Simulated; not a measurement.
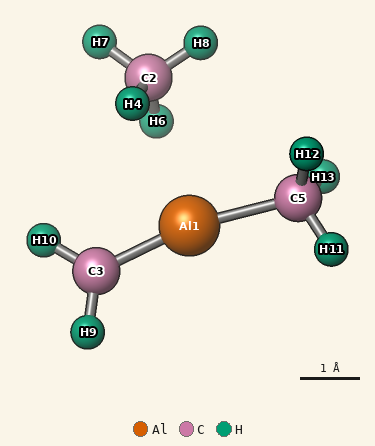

Fig. 1: The structure as given in the input (ball-and-stick view, seen at a tilt; atoms are numbered from 1 in the order of the input). Sticks mark near contacts. Bond lengths as drawn: Al–C 1.79 to 1.94 Å and C–H 1.09 to 1.10 Å.

**C3H9Al: single-point calculation**

The run: single-point calculation of C3H9Al. Method and program: RKS PBE0-D4/def2-TZVPP.

The geometry is the product side of a reaction. The reaction was set up to form C2–H4 and to break Al1–C2 and C3–H4 (atoms counted from 1 in the order of the input); sticks are drawn by distance alone. The geometry comes from this level: PBE0-D4/def2-TZVP.

What the program printed:
```
Functional definition: PBE0
  name "PBE0"
  cite "Adamo & Barone, J. Chem. Phys. 110, 6158 (1999) doi:10.1063/1.478522"
  cite "Perdew, Burke & Ernzerhof, Phys. Rev. Lett. 77, 3865 (1996) doi:10.1103/PhysRevLett.77.3865"
  parent pbe
  parameter a = 0.25
  parameter kappa = 0.804
  parameter beta = 0.06672455060314922
  exchange = (1 - a)*pbe_x(kappa = kappa, mu = beta*pi^2/3) + a*exact_x
  correlation = pbe_c(beta = beta)
1371 factors; their error is unknown
mean field evaluation 1: about -9828.1576 eV, gradient 8.9e1 eV
mean field evaluation 2: about -9807.2001 eV, gradient 1.1e2 eV
mean field evaluation 4: about -9846.8413 eV, gradient 9.0e0 eV
mean field evaluation 8: about -9847.0207 eV, gradient 2.3e-1 eV
mean field evaluation 16: about -9847.0211 eV, gradient 1.0e-4 eV
mean field -9847.02108066 eV, -361.8713501635 hartree, gradient 3.0e-5 eV, S^2 0.000000; 0 other end points of the search recorded, 0 dependent functions left out
reference -9847.02111652 eV, -361.8713514815 hartree; 20, 20 occupied and 241, 241 virtual orbitals, 1371 factors
Total energy: -9847.21677818 eV, -361.8785419149 hartree
```

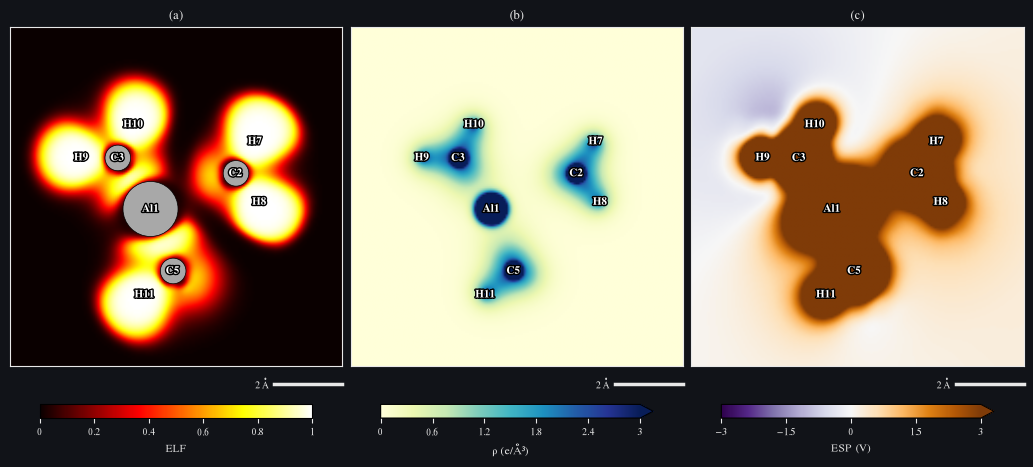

Fig. 2: (a) ELF; (b) total electron density; (c) electrostatic potential on the plane of atoms Al1, C5 and H11. Grey discs, where drawn, cover atomic cores. Atoms in the plane: Al, C and H. C2···Al1 (2.73 Å): ρ at the midpoint is about 0.14 e/Å³, with its minimum of 0.1 e/Å³ about 1.6 Å from C; the ELF is only about 0.25 between them. C–Al (1.79 Å): ρ is about 0.84 e/Å³ halfway; the ELF peaks at about 0.90 between the atoms, which marks a shared but strongly polarised pair.

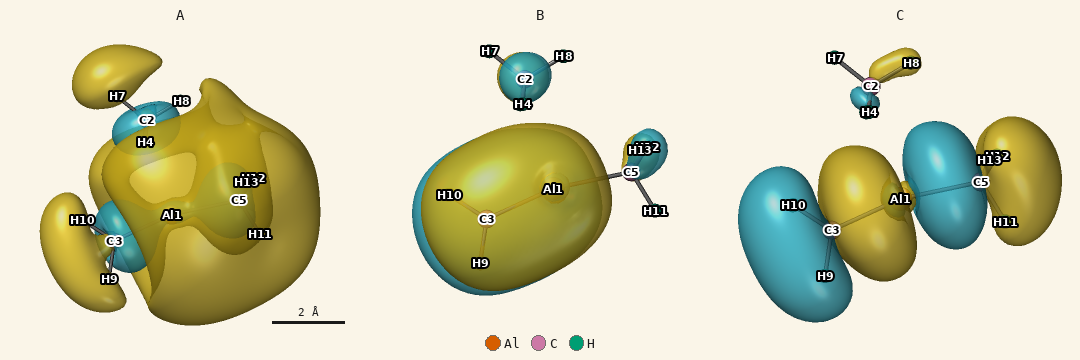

Fig. 3: Three frontier orbitals at ±0.04 Å⁻³ᐟ² (yellow and cyan are the two phases). C is the HOMO−1 (−8.16 eV). Its weight (Hirshfeld) is mainly on C3 (40 %), Al1 (20 %) and C5 (20 %). B is the HOMO (−4.80 eV). Its weight (Hirshfeld) is mainly on C3 (55 %) and Al1 (30 %). A is the LUMO (−0.44 eV). By Hirshfeld shares it lies mainly on Al1 (45 %), C5 (15 %) and C3 (10 %). The HOMO–LUMO gap is 4.36 eV between the orbital energies.

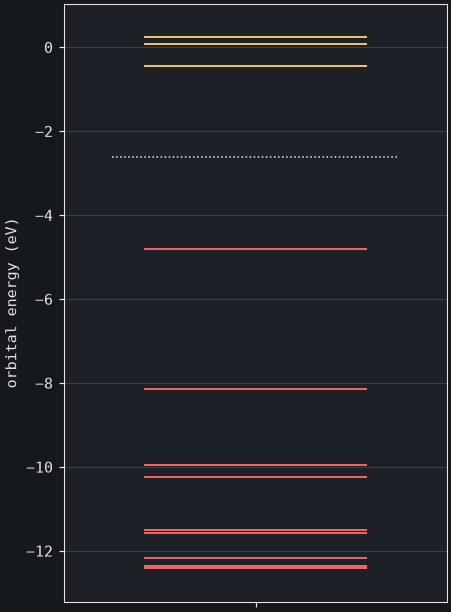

Fig. 4: Orbital energies near the frontier; the dotted line parts filled from empty levels, and levels within 0.02 eV of each other stand side by side. Highest filled −4.80 eV, lowest empty −0.44 eV, 4.36 eV apart.

The run was set up as follows.

Input:
```yaml
crystal:
  periodic: [false, false, false]
  atoms:
    - {symbol: Al, position_ang: [-0.553805, -0.371471, -0.677682]}
    - {symbol: C, position_ang: [0.955242, 0.222733, 1.516190]}
    - {symbol: C, position_ang: [-0.969969, -2.070102, -0.316580]}
    - {symbol: H, position_ang: [1.305990, -0.473655, 0.742242]}
    - {symbol: C, position_ang: [-0.290062, 1.395158, -1.445107]}
    - {symbol: H, position_ang: [-0.139275, 0.271401, 1.576722]}
    - {symbol: H, position_ang: [1.300730, -0.177925, 2.468402]}
    - {symbol: H, position_ang: [1.365340, 1.214859, 1.342749]}
    - {symbol: H, position_ang: [-1.585645, -2.681579, -0.969534]}
    - {symbol: H, position_ang: [-0.655957, -2.570187, 0.594813]}
    - {symbol: H, position_ang: [-0.807759, 1.455673, -2.406821]}
    - {symbol: H, position_ang: [0.767189, 1.604233, -1.623521]}
    - {symbol: H, position_ang: [-0.691919, 2.181061, -0.801673]}
basis:
  gaussian: {orbitals: def2-TZVPP}
hamiltonian: {xc: pbe0, dispersion: d4}
output: {orbitals: {seedname: orbitals}}
```

Run as:
```bash
dft run in.yaml --threads 4 --pin off --events-out ev --progress --plain --max-ram 9574MiB
```

Results in brief:

| quantity | value |
| --- | --- |
| outcome | converged |
| total energy | −9847.2168 eV |
| mean-field energy | −9847.0211 eV |
| dispersion energy | −0.1957 eV |
| SCF solution under orbital rotations | stable |
| HOMO | −4.80 eV |
| LUMO | −0.44 eV |
| hardware | 4 threads of Arm Neoverse V2, 23 GiB of memory available, shared host |
| wall time | 2.2 s (CPU time 8.3 s) |
| peak memory | 0.56 GiB |
